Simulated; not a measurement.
**Yb2Sn (P6_3/mmc): convergence test of the plane-wave cutoff in Python**

How high a cutoff does Yb2Sn (P6_3/mmc) need? A script is to give a convergence test of the plane-wave cutoff; the system is Yb2Sn (P6_3/mmc).

All numbers are computed with the Python package of the program. Level of theory: DFT PBEsol, plane waves, PAW.

## Step 1: The system

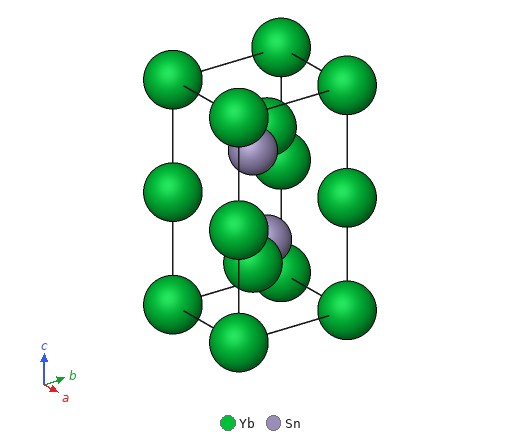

The structure that the script starts from, seen slightly off an axis (ytterbium green, tin purple). Atoms on cell faces are repeated.

No structure file is read: the coordinates are typed or built in the script.

## Step 2: The code

ecut_yb2sn.py reads:

```python
"""Convergence of Yb2Sn with the plane-wave cutoff."""

import warnings

import dft

SETTINGS = {
    "xc": "pbesol",
    "k_length": 22,
    "sigma": 0.1,
}


def main() -> None:
    warnings.simplefilter("ignore", dft.DeckWarning)

    lattice = dft.Lattice.of(
        (5.371, 0.0, 0.0),
        (-2.6855, 4.65142244, 0.0),
        (0.0, 0.0, 7.063),
    )
    sites = [
        ("Yb", (0.0, 0.0, 0.0)),
        ("Yb", (0.0, 0.0, 0.5)),
        ("Yb", (1 / 3, 2 / 3, 0.75)),
        ("Yb", (2 / 3, 1 / 3, 0.25)),
        ("Sn", (1 / 3, 2 / 3, 0.25)),
        ("Sn", (2 / 3, 1 / 3, 0.75)),
    ]
    yb2sn = dft.Crystal(lattice=lattice)
    for symbol, position in sites:
        yb2sn = yb2sn.atom(symbol, position)

    base = yb2sn.calculation()
    base = base.functional(SETTINGS["xc"])
    base = base.kpoints(length=SETTINGS["k_length"]).occupations(dft.OccupationsMethod.FERMI_DIRAC, width=SETTINGS["sigma"])

    rows = []
    for value in [250, 350, 450, 550, 650]:
        report = base.basis(value).run(threads=1).report
        rows.append((value, report["free_energy_ev"] / len(report["lattice"]["sites"]), report["n_iterations"], report["n_pw"]))

    print(" cutoff (eV)   F/atom (eV)    iterations   plane waves")
    for row in rows:
        print(f"{str(row[0]):>12s}  {row[1]:12.5f}  {row[2]:12d}  {row[3]:12d}")

    # differences from the last row
    for row in rows[:-1]:
        shift = 1000 * (row[1] - rows[-1][1])
        print(f"{row[0]}: {shift:+.2f} meV/atom" + ("  (within 5 meV)" if abs(shift) < 5 else ""))


if __name__ == "__main__":
    main()
```

## Step 3: What the engine is handed

The package turns the script's settings into the engine's input (first run):

```yaml
crystal:
  lattice:
    - [5.371, 0.0, 0.0]
    - [-2.6855, 4.65142244, 0.0]
    - [0.0, 0.0, 7.063]
  atoms:
    - { symbol: Yb, position: [0.0, 0.0, 0.0] }
    - { symbol: Yb, position: [0.0, 0.0, 0.5] }
    - { symbol: Yb, position: [0.3333333333333333, 0.6666666666666666, 0.75] }
    - { symbol: Yb, position: [0.6666666666666666, 0.3333333333333333, 0.25] }
    - { symbol: Sn, position: [0.3333333333333333, 0.6666666666666666, 0.25] }
    - { symbol: Sn, position: [0.6666666666666666, 0.3333333333333333, 0.75] }
basis:
  ecutwfc: 250.0
kpoints:
  mp_grid:
    grid: [5, 5, 3]
hamiltonian:
  xc: pbesol
scf:
  occupations:
    method: fermi_dirac
    width: 0.1
```

## Step 4: Launch

Run with:

```console
$ python ecut_yb2sn.py
```

The log of the run:

```text
 cutoff (eV)   F/atom (eV)    iterations   plane waves
         250  -11100.56872             8          1567
         350  -11101.57766             9          2631
         450  -11101.58056             9          3853
         550  -11101.58103             9          5157
         650  -11101.58110             9          6677
250: +1012.38 meV/atom
350: +3.44 meV/atom  (within 5 meV)
450: +0.54 meV/atom  (within 5 meV)
550: +0.07 meV/atom  (within 5 meV)
```

It took 35 s on 1 thread of Arm Neoverse V2, shared host; peak memory 0.64 GiB.

## Step 5: Inputs of later runs

The engine's inputs for some of the other runs:

Run 3, against run 1:

```diff
@@ -14 +14 @@
-  ecutwfc: 250.0
+  ecutwfc: 450.0
```

Run 4, against run 1:

```diff
@@ -14 +14 @@
-  ecutwfc: 250.0
+  ecutwfc: 550.0
```

Run 5, against run 1:

```diff
@@ -14 +14 @@
-  ecutwfc: 250.0
+  ecutwfc: 650.0
```

## Step 6: What each run gave

One row for each of the 5 runs:

```
run  cutoff (eV)  energy from run 5 (meV/atom)  SCF cycles  CPU time (s)
  1          250                       1012.38           8             3
  2          350                          3.44           9           5.8
  3          450                          0.54           9           6.6
  4          550                          0.07           9           8.2
  5          650                          0.00           9            10
```

Energies are free energies F = E - TS of the smeared occupations. 

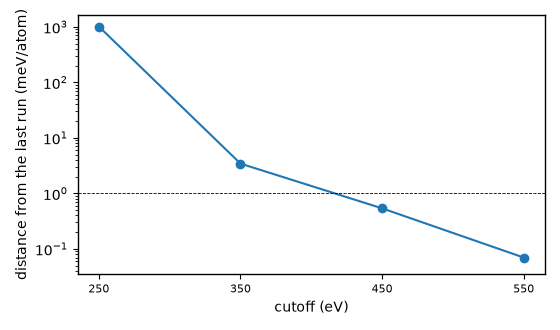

How far each run lies from the last one; the dashed line marks 1 meV/atom.

## Step 7: What came out

| quantity | value |
| --- | --- |
| runs compared | 5 |
| last run but one, from the last | +0.07 meV/atom |
| within 5 meV/atom of the last run from | 350 |

In words: Runs 1, 2: each has a cutoff under the recommended one, so what rests on them isn't a property of the system. From 350 eV on it stays within 5 meV an atom of the value at 650 eV; the first row (250 eV) is off by 1012.4 meV and the last but one by 0.07 meV. The energy falls steadily, as expected when plane waves are added. The last run costs about 3.4 times the first. What to keep in mind:
- Semilocal functionals put the nearly full 4f shell of Yb too close to the Fermi level.
- For a metal this k-point mesh is coarse: on a finer one energies can move by several to tens of meV an atom and pressures by half a GPa or more, differences at one mesh by less.
- Shifts are counted from the last row, which is itself no proven limit.
- The script silences the warnings on its input, which a real study should read.
